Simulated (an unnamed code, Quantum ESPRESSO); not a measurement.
# LiH (Fm-3m): phonons by linear response

Aim: the phonon dispersion of LiH (Fm-3m), checked by a second program.

Program: Quantum ESPRESSO 7.5. Level of theory: DFT LDA, scalar-relativistic, plane waves, PseudoDojo norm-conserving pseudopotentials. Results are calculated unless marked as measured.

The database entry behind the starting cell differs from later determinations by our own check (the deuteride, about 0.2 % short), so it need not match the best structure at ambient conditions.

**1. Starting point**

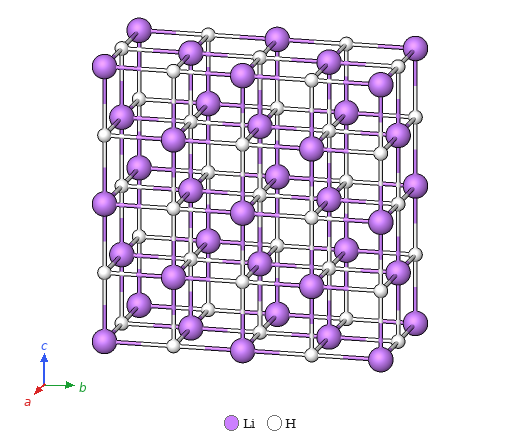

The starting structure, seen slightly off an axis (lithium purple, hydrogen white). 1×2×2 cells are drawn. This picture shows the conventional cell, with its axes. Some periodic images of atoms are drawn too.

**2. A first look**

A cheap run with smearing and empty bands tells whether the crystal has a gap, which decides between fixed occupations and smearing later on.

Contents of probe.in:

```
&control
   calculation = 'scf'
   prefix = 'x'
   outdir = './tmp'
   pseudo_dir = './pseudo'
   tprnfor = .true.
   tstress = .true.
   verbosity = 'high'
/
&system
   ibrav = 2
   celldm(1) = 7.69779937
   nat = 2
   ntyp = 2
   ecutwfc = 74.0
   occupations = 'smearing'
   smearing = 'gaussian'
   degauss = 0.01
/
&electrons
   conv_thr = 1.0d-07
   mixing_beta = 0.7
   electron_maxstep = 100
/
ATOMIC_SPECIES
 Li      6.9400  Li.upf
 H       1.0080  H.upf
ATOMIC_POSITIONS crystal
 Li     0.000000000   0.000000000   0.000000000
 H      0.500000000   0.500000000   0.500000000
K_POINTS automatic
 8 8 8 0 0 0
```

On the command line:

```sh
$ OMP_NUM_THREADS=1 mpirun -n 4 pw.x -nk 4 -in probe.in > probe.out
```

What it wrote:

```text
[banners, grids, parts of the stress and lines that vanish by symmetry left out]
Program PWSCF v.7.5
     bravais-lattice index     =            2
     lattice parameter (alat)  =       7.6978  a.u.
[...]
kinetic-energy cutoff     =      74.0000  Ry
     charge density cutoff     =     296.0000  Ry
     scf convergence threshold =      1.0E-07
[...]
Exchange-correlation= SLA  PW   NOGX NOGC
                           (   1   4   0   0   0   0   0)
[...]
48 Sym. Ops., with inversion, found
[...]
(     0          1          0      )
                  (     0          0          1      )
[...]
(  0.0000000  1.0000000  0.0000000 )
                  (  0.0000000  0.0000000  1.0000000 )
[...]
(     1          0         -1      )
                  (     0          0         -1      )
[...]
(  0.0000000 -1.0000000  0.0000000 )
[...]
(     0          1         -1      )
                  (     0          1          0      )
[...]
( -1.0000000  0.0000000  0.0000000 )
                  (  0.0000000  1.0000000  0.0000000 )
[...]
number of k points=    29  Gaussian smearing, width (Ry)=  0.0100
[...]
End of self-consistent calculation
[...]
the Fermi energy is     1.4758 ev
!    total energy              =     -15.44805757 Ry
[...]
convergence has been achieved in   4 iterations
[...]
atom    1 type  1   force =     0.00000000    0.00000000    0.00000000
     atom    2 type  2   force =    -0.00000000   -0.00000000    0.00000000
[...]
Total force =     0.000000     Total SCF correction =     0.000000
[...]
total   stress  (Ry/bohr**3)                   (kbar)     P=      -41.00
[...]
XML data file, charge density, pseudopotentials, collected wavefunctions

   JOB DONE.
```

The job ended after 1.1 s (4 MPI ranks of Arm Neoverse V2, shared host; 3.9 s of CPU time).

Numbers from this step:

* volume per atom: 8.449 Å³
* pressure: -4.1 GPa
* gap on the k-mesh: 2.660 eV

A gap of 2.7 eV opens on this mesh, so the crystal is taken as an insulator; the start stands at -4.1 GPa.

**3. Relaxation**

Frequencies change by per cents with a per cent of volume, so the structure is first brought to rest at this level of theory.

Contents of relax.in:

```
&control
   calculation = 'vc-relax'
   prefix = 'x'
   outdir = './tmp'
   pseudo_dir = './pseudo'
   tprnfor = .true.
   tstress = .true.
   forc_conv_thr = 2.0d-05
   etot_conv_thr = 1.0d-07
   nstep = 40
/
&system
   ibrav = 2
   celldm(1) = 7.69779937
   nat = 2
   ntyp = 2
   ecutwfc = 74.0
   occupations = 'fixed'
   nbnd = 4
/
&electrons
   conv_thr = 1.0d-11
   mixing_beta = 0.7
   electron_maxstep = 100
/
&ions
/
&cell
   press_conv_thr = 0.2
/
ATOMIC_SPECIES
 Li      6.9400  Li.upf
 H       1.0080  H.upf
ATOMIC_POSITIONS crystal
 Li     0.000000000   0.000000000   0.000000000
 H      0.500000000   0.500000000   0.500000000
K_POINTS automatic
 10 10 10 0 0 0
```

On the command line:

```sh
$ OMP_NUM_THREADS=1 mpirun -n 4 pw.x -nk 4 -in relax.in > relax.out
```

What it wrote:

```text
[banners, grids, parts of the stress and lines that vanish by symmetry left out]
[banner, memory and clock lines left out]
Program PWSCF v.7.5

[...]
kinetic-energy cutoff     =      74.0000  Ry
     charge density cutoff     =     296.0000  Ry
     scf convergence threshold =      1.0E-11
[...]
energy convergence thresh.=      1.0E-07
     force convergence thresh. =      2.0E-05
     press convergence thresh. =      2.0E-01
     Exchange-correlation= SLA  PW   NOGX NOGC
                           (   1   4   0   0   0   0   0)
[...]
48 Sym. Ops., with inversion, found
[...]
number of k points=    47
[...]
End of self-consistent calculation
[...]
highest occupied, lowest unoccupied level (ev):     0.3798    3.0396
!    total energy              =     -15.44806684 Ry
[...]
convergence has been achieved in   7 iterations
[...]
atom    1 type  1   force =    -0.00000000   -0.00000000    0.00000000
     atom    2 type  2   force =     0.00000000    0.00000000   -0.00000000
     Total force =     0.000000     Total SCF correction =     0.000000
[...]
total   stress  (Ry/bohr**3)                   (kbar)     P=      -41.11
[...]
number of bfgs steps    =   0
[...]
CELL_PARAMETERS (alat=  7.69779937)
[...]
ATOMIC_POSITIONS (crystal)
Li               0.0000000000        0.0000000000       -0.0000000000
H                0.5000000000        0.5000000000        0.5000000000
[...]
New effective cutoffs (rho, wfc):  299.31   75.04
[...]
End of self-consistent calculation
[...]
highest occupied, lowest unoccupied level (ev):     0.4865    3.1285
!    total energy              =     -15.44868381 Ry
[...]
convergence has been achieved in   4 iterations
[...]
atom    1 type  1   force =    -0.00000000   -0.00000000    0.00000000
     atom    2 type  2   force =     0.00000000    0.00000000    0.00000000
     Total force =     0.000000     Total SCF correction =     0.000000
[...]
total   stress  (Ry/bohr**3)                   (kbar)     P=      -35.27
[...]
number of bfgs steps    =   1
[...]
WARNING: bfgs curvature condition failed, Theta= 0.946
[...]
CELL_PARAMETERS (alat=  7.69779937)
[...]
ATOMIC_POSITIONS (crystal)
Li               0.0000000000       -0.0000000000       -0.0000000000
H                0.5000000000        0.5000000000        0.5000000000
[...]
New effective cutoffs (rho, wfc):  305.73   76.65
[...]
End of self-consistent calculation
[...]
highest occupied, lowest unoccupied level (ev):     0.6525    3.2662
!    total energy              =     -15.44941015 Ry
[...]
convergence has been achieved in   5 iterations
[...]
atom    1 type  1   force =    -0.00000000   -0.00000000    0.00000000
     atom    2 type  2   force =    -0.00000000    0.00000000   -0.00000000
     Total force =     0.000000     Total SCF correction =     0.000000
[...]
total   stress  (Ry/bohr**3)                   (kbar)     P=      -25.59
[...]
number of bfgs steps    =   2
[...]
CELL_PARAMETERS (alat=  7.69779937)
[...]
ATOMIC_POSITIONS (crystal)
[...]
New effective cutoffs (rho, wfc):  315.75   79.17
[...]
End of self-consistent calculation
[...]
Total force =     0.000000     Total SCF correction =     0.000000
[...]
total   stress  (Ry/bohr**3)                   (kbar)     P=       -8.72
[...]
number of bfgs steps    =   3
[...]
CELL_PARAMETERS (alat=  7.69779937)
[...]
ATOMIC_POSITIONS (crystal)
[...]
New effective cutoffs (rho, wfc):  320.87   80.45
[...]
End of self-consistent calculation
[...]
highest occupied, lowest unoccupied level (ev):     1.0517    3.5938
!    total energy              =     -15.45008388 Ry
[...]
convergence has been achieved in   5 iterations
[...]
atom    1 type  1   force =    -0.00000000    0.00000000   -0.00000000
     atom    2 type  2   force =     0.00000000   -0.00000000    0.00000000
     Total force =     0.000000     Total SCF correction =     0.000000
[...]
total   stress  (Ry/bohr**3)                   (kbar)     P=        0.77
[...]
number of bfgs steps    =   4
[...]
CELL_PARAMETERS (alat=  7.69779937)
[...]
ATOMIC_POSITIONS (crystal)
[...]
New effective cutoffs (rho, wfc):  320.45   80.34
[...]
End of self-consistent calculation
[...]
highest occupied, lowest unoccupied level (ev):     1.0407    3.5849
!    total energy              =     -15.45008437 Ry
[...]
convergence has been achieved in   4 iterations
[...]
atom    1 type  1   force =     0.00000000   -0.00000000    0.00000000
     atom    2 type  2   force =     0.00000000   -0.00000000    0.00000000
     Total force =     0.000000     Total SCF correction =     0.000000
[...]
total   stress  (Ry/bohr**3)                   (kbar)     P=       -0.02
[...]
number of bfgs steps    =   5
[...]
small trust_radius: resetting bfgs history
[...]
CELL_PARAMETERS (alat=  7.69779937)
[...]
ATOMIC_POSITIONS (crystal)
[...]
New effective cutoffs (rho, wfc):  320.46   80.35
[...]
End of self-consistent calculation
[...]
highest occupied, lowest unoccupied level (ev):     1.0407    3.5849
!    total energy              =     -15.45008437 Ry
[...]
convergence has been achieved in   1 iterations
[...]
atom    1 type  1   force =     0.00000000    0.00000000   -0.00000000
     atom    2 type  2   force =     0.00000000    0.00000000    0.00000000
     Total force =     0.000000     Total SCF correction =     0.000000
[...]
total   stress  (Ry/bohr**3)                   (kbar)     P=       -0.02
[...]
bfgs converged in   7 scf cycles and   6 bfgs steps
[...]
End of BFGS Geometry Optimization
     Final enthalpy           =     -15.4500843746 Ry
     File ./tmp/x.bfgs deleted, as requested
[...]
CELL_PARAMETERS (alat=  7.69779937)
[...]
ATOMIC_POSITIONS (crystal)
Li               0.0000000000       -0.0000000000       -0.0000000000
H                0.5000000000        0.5000000000        0.5000000000
[...]
Final scf calculation at the relaxed structure.
[...]
kinetic-energy cutoff     =      74.0000  Ry
     charge density cutoff     =     296.0000  Ry
     scf convergence threshold =      1.0E-13
[...]
press convergence thresh. =      2.0E-01
     Exchange-correlation= SLA  PW   NOGX NOGC
                           (   1   4   0   0   0   0   0)
[...]
48 Sym. Ops., with inversion, found
[...]
number of k points=    47
[...]
End of self-consistent calculation
[...]
highest occupied, lowest unoccupied level (ev):     1.0407    3.5849
!    total energy              =     -15.45007001 Ry
[...]
convergence has been achieved in   8 iterations
[...]
atom    1 type  1   force =    -0.00000000   -0.00000000   -0.00000000
     atom    2 type  2   force =     0.00000000    0.00000000    0.00000000
     Total force =     0.000000     Total SCF correction =     0.000000
[...]
total   stress  (Ry/bohr**3)                   (kbar)     P=       -0.41
[...]
XML data file, charge density, pseudopotentials, collected wavefunctions
```

It took 4.3 s on 4 MPI ranks; 17 s of CPU time.

The steps of the relaxation:

| step | energy less that of the first step (eV) | largest force (eV/Å) | pressure (GPa) | volume (Å³) |
| --- | --- | --- | --- | --- |
| 1 | 0.0000 | 0.0000 | -4.11 | 16.90 |
| 2 | -0.0084 | 0.0000 | -3.53 | 16.55 |
| 3 | -0.0183 | 0.0000 | -2.56 | 16.03 |
| 4 | -0.0265 | 0.0000 | -0.87 | 15.27 |
| 5 | -0.0274 | 0.0000 | 0.08 | 14.91 |
| 6 | -0.0274 | 0.0000 | 0.00 | 14.94 |
| 7 | -0.0274 | 0.0000 | 0.00 | 14.94 |
| 8 | -0.0273 | 0.0000 | -0.04 | 14.94 |

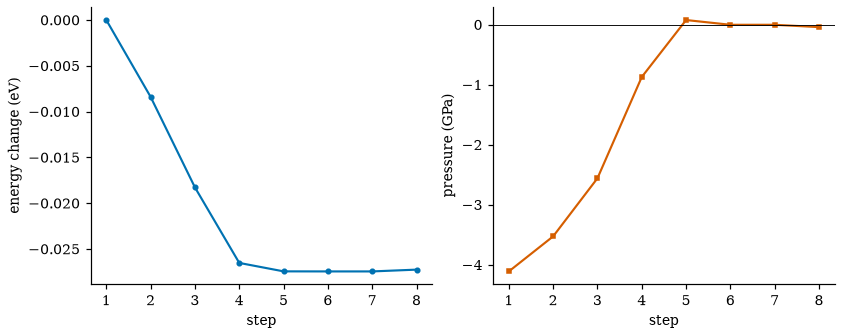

Energy and pressure along the relaxation.

| conventional cell, symmetrised | before | after | change |
| --- | --- | --- | --- |
| a (Å) | 4.074 | 3.909 | -4.0 % |
| b (Å) | 4.074 | 3.909 | -4.0 % |
| c (Å) | 4.074 | 3.909 | -4.0 % |
| volume (Å³/atom) | 8.45 | 7.47 | -11.6 % |

Final coordinates:

```cif
data_structure
_symmetry_space_group_name_H-M 'P 1'
_symmetry_Int_Tables_number 1
_cell_length_a 2.7643
_cell_length_b 2.7643
_cell_length_c 2.7643
_cell_angle_alpha 60.000
_cell_angle_beta 60.000
_cell_angle_gamma 60.000
_cell_volume 14.94
loop_
_atom_site_label
_atom_site_type_symbol
_atom_site_fract_x
_atom_site_fract_y
_atom_site_fract_z
_atom_site_occupancy
Li1 Li 0.00000 0.00000 0.00000 1
H2 H 0.50000 0.50000 0.50000 1
```

The last row of the table of steps is pw.x's closing run on a basis chosen anew for the final cell, so its energy can jump.

This step gave:

| Quantity | Value |
| --- | --- |
| volume per atom | 7.468 Å³ |
| pressure | -0.04100 GPa |
| gap on the k-mesh | 2.544 eV |

The volume changes by -11.6 % from the cell with which this run began.

**4. Self-consistent run for the response**

The response is built on this ground state, so it is converged far tighter than an energy would need. With a gap, occupations are fixed, which also allows the response to an electric field.

Contents of scf.in:

```
&control
   calculation = 'scf'
   prefix = 'x'
   outdir = './tmp'
   pseudo_dir = './pseudo'
   tprnfor = .true.
   tstress = .true.
/
&system
   ibrav = 2
   celldm(1) = 7.38749828
   nat = 2
   ntyp = 2
   ecutwfc = 74.0
   occupations = 'fixed'
   nbnd = 4
/
&electrons
   conv_thr = 1.0d-12
   mixing_beta = 0.7
   electron_maxstep = 100
/
ATOMIC_SPECIES
 Li      6.9400  Li.upf
 H       1.0080  H.upf
ATOMIC_POSITIONS crystal
 Li     0.000000000   0.000000000   0.000000000
 H      0.500000000   0.500000000   0.500000000
K_POINTS automatic
 12 12 12 0 0 0
```

On the command line:

```sh
$ OMP_NUM_THREADS=1 mpirun -n 4 pw.x -nk 4 -in scf.in > scf.out
```

What it wrote:

```text
[banners, grids, parts of the stress and lines that vanish by symmetry left out]
[banner, memory and clock lines left out]
Program PWSCF v.7.5

[...]
kinetic-energy cutoff     =      74.0000  Ry
     charge density cutoff     =     296.0000  Ry
     scf convergence threshold =      1.0E-12
[...]
Exchange-correlation= SLA  PW   NOGX NOGC
                           (   1   4   0   0   0   0   0)
[...]
48 Sym. Ops., with inversion, found
[...]
number of k points=    72
[...]
End of self-consistent calculation
[...]
highest occupied, lowest unoccupied level (ev):     1.0406    3.5849
!    total energy              =     -15.45007258 Ry
[...]
convergence has been achieved in   8 iterations
[...]
atom    1 type  1   force =     0.00000000    0.00000000    0.00000000
     atom    2 type  2   force =     0.00000000    0.00000000    0.00000000
     Total force =     0.000000     Total SCF correction =     0.000000
[...]
total   stress  (Ry/bohr**3)                   (kbar)     P=       -0.43
[...]
XML data file, charge density, pseudopotentials, collected wavefunctions
```

The job ended after 1.6 s (4 MPI ranks; 5.9 s of CPU time).

Numbers from this step:

```yaml
pressure: -0.04300 GPa
```

The cell stands at -0.043 GPa, close enough for phonons.

[end of part 1 of 5]

[Host names and launcher messages were left out of these logs when they were recorded.]

[Logs are printed without paths, hosts, clocks, repeated set-up lines and the standing remarks that a program may print on its own settings, such as how far it seeks lower states.]

[Hosts, paths, dates, database ids (printed as entryN), source tags and the programs' standing remarks are cut or masked in the printed files.]
